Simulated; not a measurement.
# ε₂ of Bi₂Se₃ by PBE, PBEsol and LDA

Paraguanajuatite (Bi₂Se₃) in the trigonal space group R3̄m, with a = 4.143 Å and c = 28.636 Å. The same cell was run with PBE, PBEsol and LDA on 8 × 8 × 8 k-points with the bands interpolated in between, from independent transitions between the bands. The plot shows ε₂ for a field across the optic axis.

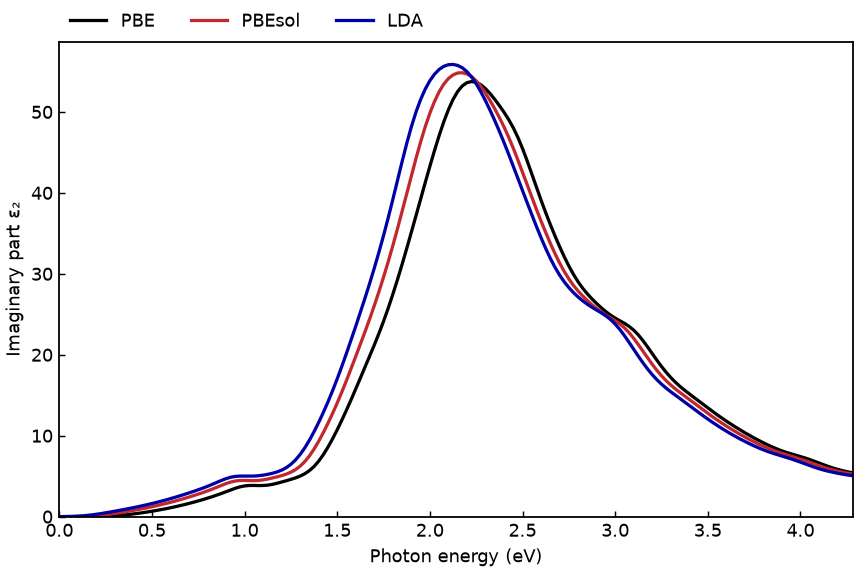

| functional | smallest vertical gap (eV) | ε∞, field across the optic axis | one peak of ε₂ (eV) |
| --- | --- | --- | --- |
| PBE | 0.22 | 24.20 | 2.2 |
| PBEsol | 0.15 | 25.89 | 2.2 |
| LDA | 0.11 | 27.20 | 2.1 |

PBE opens the widest vertical gap, 0.22 eV, 0.11 eV more than LDA, and has the lowest ε∞. Local fields are left out. These functionals as a rule give too small a gap, while the missing spin–orbit coupling, sizeable for Bi, as a rule widens it.

Values given without a source come from calculations.

What the underlying runs cost (SCF, optical response and bands, Bi2Se3, 5 atoms, k-mesh 6×6×6, cutoff 420 eV, dense mesh 8×8×8), all on 4 threads of Intel Xeon at 2.80GHz (Skylake/Cascade Lake), shared host:

| level | wall time |
| --- | --- |
| PBEsol | 4.9 min |
| LDA | 4.8 min |
| PBE | 4.6 min |
